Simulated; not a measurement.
**CH₅ClOSi₂: single-point calculation**

CH₅ClOSi₂, computed with RKS PBE-D4/def2-TZVPP.

The geometry comes from this level: PBE0-D4/def2-TZVP. Figures and captions count atoms from 1; the log counts them from 0 in places.

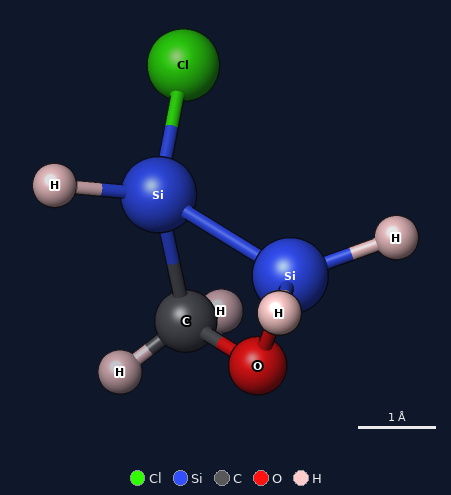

Figure 1. The structure as given in the input (ball-and-stick view, seen at a tilt). Bond lengths as drawn: Cl–Si 2.06 Å, C–H 1.09 Å, C–O 1.44 Å, C–Si 1.92 Å, H–Si 1.49 Å, O–Si 1.67 Å and Si–Si 2.32 Å.

### Key numbers

- outcome: converged
- total energy: −31430.3563 eV
- mean-field energy: −31430.0800 eV
- dispersion energy: −0.2763 eV
- SCF solution under orbital rotations: stable
- HOMO: −6.56 eV
- LUMO: −1.52 eV
- largest force (length of the vector): 0.630 eV/Å
- dipole moment: 0.67 D
- hardware: 4 threads of Arm Neoverse V1, 23 GiB of memory available, shared host
- wall time: 3.5 s (CPU time 11 s)
- peak memory: 0.38 GiB

### Input file
```yaml
crystal:
  periodic: [false, false, false]
  atoms:
    - {symbol: Cl, position_ang: [-2.838639, -0.171340, -0.386528]}
    - {symbol: Si, position_ang: [-1.021884, 0.048358, 0.553168]}
    - {symbol: C, position_ang: [0.323259, -1.217288, 0.040154]}
    - {symbol: O, position_ang: [1.370415, -0.309445, -0.366697]}
    - {symbol: Si, position_ang: [0.722299, 1.233872, -0.422121]}
    - {symbol: H, position_ang: [-1.295656, 0.123260, 2.011123]}
    - {symbol: H, position_ang: [0.024029, -1.853756, -0.798242]}
    - {symbol: H, position_ang: [0.692312, -1.858819, 0.845330]}
    - {symbol: H, position_ang: [1.555217, 2.205567, 0.335223]}
    - {symbol: H, position_ang: [0.551949, 1.748492, -1.808407]}
basis:
  gaussian: {orbitals: def2-TZVPP}
hamiltonian: {xc: pbe, dispersion: d4}
output: {forces: true, orbitals: {seedname: orbitals}}
```

Launch command:
```bash
dft run in.yaml --threads 4 --pin off --events-out ev --progress --plain --max-ram 10444MiB
```

### Log
```
Functional definition: PBE
  name "PBE"
  cite "Perdew, Burke & Ernzerhof, Phys. Rev. Lett. 77, 3865 (1996) doi:10.1103/PhysRevLett.77.3865"
  parent pbe
  parameter kappa = 0.804
  parameter beta = 0.06672455060314922
  exchange = pbe_x(kappa = kappa, mu = beta*pi^2/3)
  correlation = pbe_c(beta = beta)
1496 factors; their error is unknown
mean field evaluation 1: about -31421.0921 eV, gradient 6.5e1 eV
mean field evaluation 2: about -31339.5283 eV, gradient 1.9e2 eV
mean field evaluation 4: about -31429.2358 eV, gradient 2.2e1 eV
mean field evaluation 8: about -31430.1274 eV, gradient 1.4e-1 eV
mean field evaluation 16: about -31430.0799 eV, gradient 5.5e-3 eV
mean field -31430.07994433 eV, -1155.0341338809 hartree, gradient 6.6e-5 eV, S^2 0.000000; 0 other end points of the search recorded, 0 dependent functions left out
the calculation of the forces begins
reference -31430.07999041 eV, -1155.0341355741 hartree; 32, 32 occupied and 226, 226 virtual orbitals, 1496 factors
Total energy: -31430.35625880 eV, -1155.0442882501 hartree
Atom 0 at    -2.838639    -0.171340    -0.386528 Å, force    -0.269879    -0.028373    -0.128963 eV/Å
Atom 1 at    -1.021884     0.048358     0.553168 Å, force    -0.006860     0.083822     0.045127 eV/Å
Atom 2 at     0.323259    -1.217288     0.040154 Å, force    -0.190932    -0.155856     0.074260 eV/Å
Atom 3 at     1.370415    -0.309445    -0.366697 Å, force     0.598301    -0.163903    -0.112249 eV/Å
Atom 4 at     0.722299     1.233872    -0.422121 Å, force    -0.194427     0.364246     0.013655 eV/Å
Atom 5 at    -1.295656     0.123260     2.011123 Å, force    -0.021252     0.010079     0.189936 eV/Å
Atom 6 at     0.024029    -1.853756    -0.798242 Å, force    -0.079291    -0.150186    -0.167074 eV/Å
Atom 7 at     0.692312    -1.858819     0.845330 Å, force     0.068976    -0.151959     0.173527 eV/Å
Atom 8 at     1.555217     2.205567     0.335223 Å, force     0.110794     0.119280     0.077838 eV/Å
Atom 9 at     0.551949     1.748492    -1.808407 Å, force    -0.015429     0.072851    -0.166057 eV/Å
Dipole moment:     0.014084     0.004042     0.138367 e Å
```

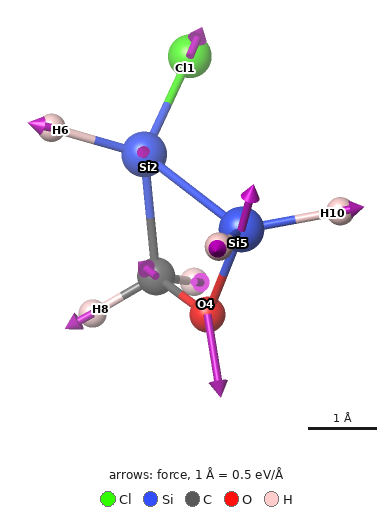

Figure 2. Forces on the atoms as pink arrows (ball-and-stick view, seen at a tilt; atoms are numbered from 1 in the order of the input). The largest act on O4 (0.63 eV/Å); Si5 (0.41 eV/Å); Cl1 (0.30 eV/Å); C3 (0.26 eV/Å), among others. The geometry is not a stationary point of this energy.

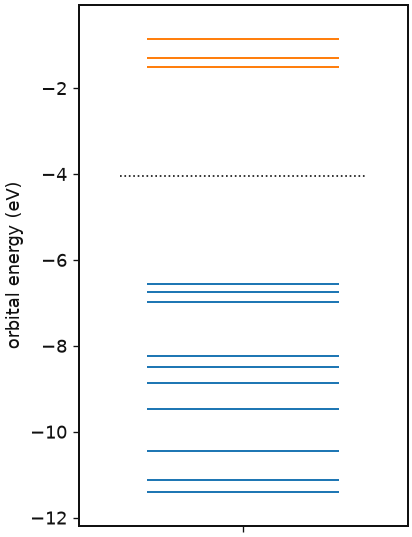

Figure 3. Orbital energies near the frontier; the dotted line parts filled from empty levels, and levels within 0.02 eV of each other stand side by side. Highest filled −6.56 eV, lowest empty −1.52 eV, 5.04 eV apart.

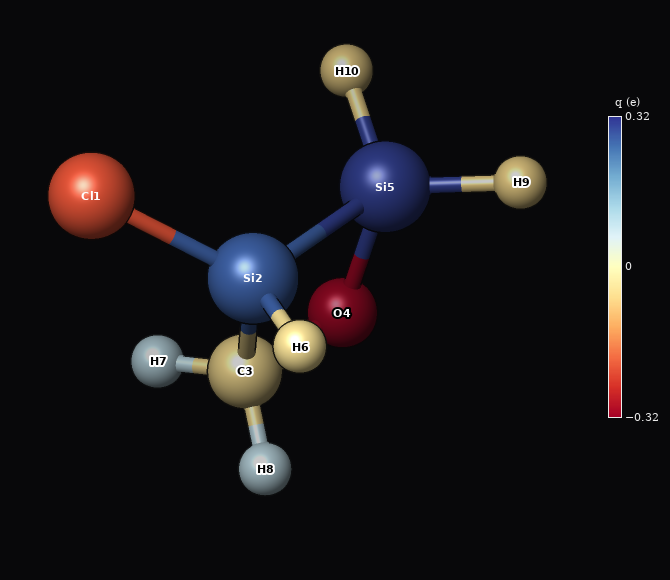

Figure 4. Mulliken charges, as the colour of each atom (ball-and-stick view, seen at a tilt; atoms are numbered from 1 in the order of the input). By element: Cl −0.22, Si +0.27 to +0.30, C −0.06, O −0.31 and H −0.06 to +0.09 e.
